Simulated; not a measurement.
# Single-point calculation, with input and output: Rh

- system: Rh (I4/mmm, 2 atoms in the cell)
- method: DFT LDA, scalar-relativistic, plane waves, PAW, no spin polarisation

The structure derives from a Materials Project entry. It belongs to a series of runs on one base structure; here: band edges of the strained film's bulk. Figures and captions count atoms from 1; the log counts them from 0 in places.

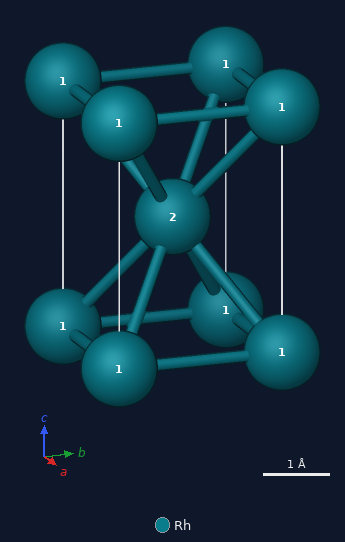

Fig. 1: The structure as given in the input (ball-and-stick view of the reduced cell, seen slightly off an axis; atoms are numbered from 1 in the order of the input).

Summary

```json
{"quantity": "outcome", "value": "converged"}
{"quantity": "space group (tolerance 0.01 Å)", "value": "I4/mmm (139)"}
{"quantity": "electrons treated", "value": "34"}
{"quantity": "free energy", "value": "−12557.2472 eV"}
{"quantity": "Fermi energy", "value": "22.351 eV"}
{"quantity": "gap on the k-point mesh", "value": "none (metallic)"}
{"quantity": "pressure", "value": "−8.11 GPa"}
{"quantity": "largest force (length of the vector)", "value": "under 0.001 eV/Å"}
{"quantity": "hardware", "value": "4 threads of Intel Xeon @ 2.50GHz (Skylake/Cascade Lake), 189 GiB of memory available, shared host"}
{"quantity": "wall time", "value": "7.7 s (CPU time 25 s)"}
{"quantity": "peak memory", "value": "0.49 GiB"}
```

The input
```yaml
crystal:
  lattice:
    - [3.8540229525, 0.0, -0.0006121757]
    - [0.0, 3.8540230011, 0.0]
    - [-1.9273003069, 0.0, 1.8326476367]
  atoms:
    - { symbol: Rh, position: [0.0, 0.0, 0.0] }
    - { symbol: Rh, position: [0.5, 0.5, 0.0] }
basis:
  ecutwfc: 420
kpoints:
  mp_grid: { grid: [9, 9, 19] }
hamiltonian:
  xc: lda
scf:
  occupations: { method: gaussian, width: 0.1 }
output:
  forces: true
  stress: true
  eigenvalues: true
```

Command:
```bash
dft run input.yaml --threads 4 --pin off --max-ram 8192MiB --backend cpu --events-out ev --progress --plain --runs-dir out
```

The program's output
```
Engine: dft, x86_64-unknown-linux-gnu
Pseudopotentials: kind: paw
Pseudopotential: Rh, paw, valence charge 17, recommended cutoff 420 eV (normal), Rh.paw
Functional definition: SPW92
  exchange = slater_x
  correlation = pw_c
Crystal: 2 atoms, lattice volume = 27.217 Å³
Basis set: ecut = 420 eV, 541 PW (Γ)
Bands: 21, of which v1, the nominal top of the filled ones, is band 17 counted from 1 (16 counted from 0)
Symmetry: 8 space group operations
Space group: C2/m (ITA 12), of the structure as read, at distance tolerance 3.0e-5 Å
k-points: 430 of 1539
Non-local potential: Rh, projectors of the file, l = 0: 3, l = 1: 2, l = 2: 2, l = 3: 1
PAW form: soft (Blöchl's): semilocal exchange-correlation on the pseudo side does not see the compensation charge
PAW frozen core: Rh, regenerated for the run's functional, and the local potential with it (the file was generated under x = pbe(κ = 0.804, μ = 0.2195149727645171), c = pbe(β = 0.06672455060314922))
PAW one-centre angular grid: Rh, 590 points (default); XC on 64 Gauss nodes
Initial density: superposition of atomic densities (neutral atoms: chi_scale 0, normalization atom), corrected by the library's trained network
Initial wavefunctions: pseudopotential atomic-orbital guess
Functional: x = slater, c = lda
SCF iter   1: F=—  HF=-12557.251920 eV  |F-HF|=—  |Δ(HF+E_count)|=         —  Δρ=1.11e-2  dr2=1.97e-2  ethr=1.77e-3  ⟨swp⟩=4.8  Hψ=35194  notcnv=0
preconditioner: auto → none  [metal: Δε(μ)=0.004 eV  Ē_g=7.635 eV  σ=0.100 eV  W_gap=0.02  n_scr=6 (ndim 8)  ℏωp=30.2 eV  f_vac=0.000  D(μ)=2.54/eV (n_scr^D=36)  sad-step TF]
SCF iter   2: F=—  HF=-12557.249072 eV  |F-HF|=—  |Δ(HF+E_count)|=   2.85e-3  Δρ=5.86e-3  dr2=5.08e-3  ethr=5.80e-5  ⟨swp⟩=2.1  Hψ=15878  notcnv=0
SCF iter   3: F=—  HF=-12557.247219 eV  |F-HF|=—  |Δ(HF+E_count)|=   1.85e-3  Δρ=2.11e-4  dr2=2.61e-6  ethr=1.49e-5  ⟨swp⟩=2.0  Hψ=12617  notcnv=0
SCF iter   4: F=—  HF=-12557.247224 eV  |F-HF|=—  |Δ(HF+E_count)|=   4.87e-6  Δρ=6.68e-5  dr2=5.74e-7  ethr=7.68e-9  ⟨swp⟩=2.1  Hψ=16281  notcnv=0
iter 5 did not close the SCF: its close was put off for the readings that it lacked (scf_convergence_deferred on its scf_iter line)
SCF iter   5: F=-12557.247224 eV  HF=-12557.247224 eV  |F-HF|=5.27e-9  |Δ(HF+E_count)|=   4.53e-8  Δρ=1.05e-5  dr2=8.50e-9  ethr=1.69e-9  ⟨swp⟩=2.0  Hψ=14602  notcnv=0
SCF iter   6: F=-12557.247224 eV  HF=-12557.247224 eV  |F-HF|=3.09e-11  |Δ(HF+E_count)|=   2.40e-9  Δρ=9.39e-7  dr2=6.00e-11  ethr=2.50e-11  ⟨swp⟩=1.7  Hψ=27864  notcnv=0
SCF 1 converged in 6 iterations: F = -12557.247224 eV  dr2 = 6.00e-11
  greatest PAW one-centre occupation: 1.000 electrons in one spin orbital (limit 2), on the Rh atom at site 1 (counted from 0), in its partial waves of l = 0
SCF converged after 6 iterations
Free energy (F): -12557.247224 eV
Harris-Foulkes:  -12557.247224 eV  (|F-HF|=3.09e-11)
Internal energy: -12557.234426 eV  (E = F + TS)
E sigma→0 (E₀):  -12557.240825 eV
Entropy (-TS):   -0.012798 eV (-6.399 meV/atom)
Fermi energy:    22.350877 eV
--- Per-component energies (eV) ---
  E_band       = -171.446959
  E_kinetic    = 1147.355976
  E_local      = -3111.014607  (includes V_loc(G=0)·N_el)
  E_nonlocal   = 720.419673
  E_hartree    = 1088.246743
  E_xc         = -441.564179
  E_vxc        = -556.753740  (∫ρ·V_xc dr)
  E_paw        = -6927.589512  (= ΣΔE_a)
  E_vpaw       = -547.949175  (= ΣTr[D̂ρ^β])
  E_aug_tail   = 0.001476  (compensation charges beyond the density's cutoff)
  E_ewald      = -5034.334961
  E_core_change = 1.244964  (= ΣΔE_core)
  E_smearing   = -0.012798  (= −TS)
  E_closure    = 0.000000  (closes the sum)
  Σ components = -12557.247224   (vs F -12557.247224, Δ=0.00e0)
--- Forces (eV/Å), atoms counted from 1 ---
  atom   1  Rh    -0.00000000     0.00000000    -0.00000000
  atom   2  Rh    -0.00000000     0.00000000    -0.00000000
  max |Σ_I F_I| component: 6.26e-29 eV/Å
--- Stress (GPa, compression-positive) ---
      -12.154001      -0.000000       0.000122
       -0.000000     -12.147421       0.000000
        0.000121       0.000000      -0.035325
  P = ⅓ Tr σ = -8.1122 GPa (-81.122 kbar)
--- Band table (eV; the first three rows and the last of 430) ---
  k-point 0: bands = ["-56.3998", "-56.2489", "-24.6413", "-24.1912", "-24.1425", "-23.9235", "-23.9218", "-23.8917", "14.2322", "15.9294", "16.3215", "19.0418", "19.0426", "19.5717", "21.0191", "21.6699", "22.9257", "23.1225", "23.5775", "25.2121", "34.2129"]
  k-point 1: bands = ["-56.3951", "-56.2488", "-24.6281", "-24.1926", "-24.1564", "-23.9324", "-23.9307", "-23.9133", "14.3937", "16.0475", "16.4185", "19.1193", "19.1200", "19.4536", "21.0646", "21.5663", "22.7070", "22.7903", "23.1231", "26.1728", "34.1092"]
  k-point 2: bands = ["-56.3815", "-56.2487", "-24.5898", "-24.1968", "-24.1959", "-23.9753", "-23.9583", "-23.9566", "14.8596", "16.3795", "16.7082", "19.1252", "19.3503", "19.3511", "21.1976", "21.2798", "21.4344", "22.4068", "23.1247", "27.7083", "33.8207"]
  k-point 429: bands = ["-56.2886", "-56.2793", "-24.6374", "-24.6130", "-24.0700", "-24.0438", "-24.0201", "-23.9962", "16.2666", "16.3908", "18.8954", "19.0073", "19.4334", "19.4347", "21.0751", "21.3675", "22.5887", "22.8545", "23.2892", "24.4833", "31.6492"]
```

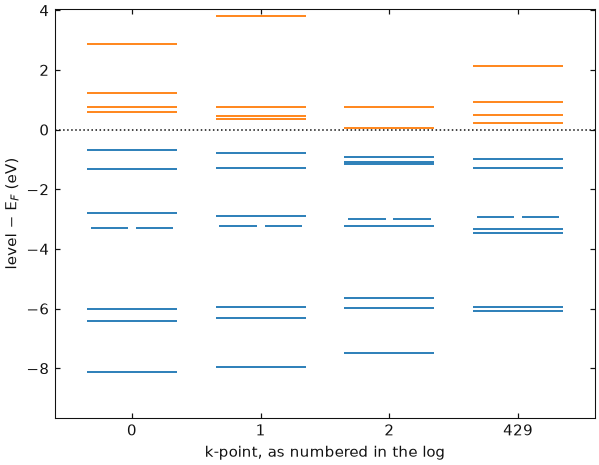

Fig. 2: Kohn–Sham levels near the Fermi level (dotted) at the few k-points that the log prints; levels within 0.02 eV of each other stand side by side. The system is metallic on the full mesh.
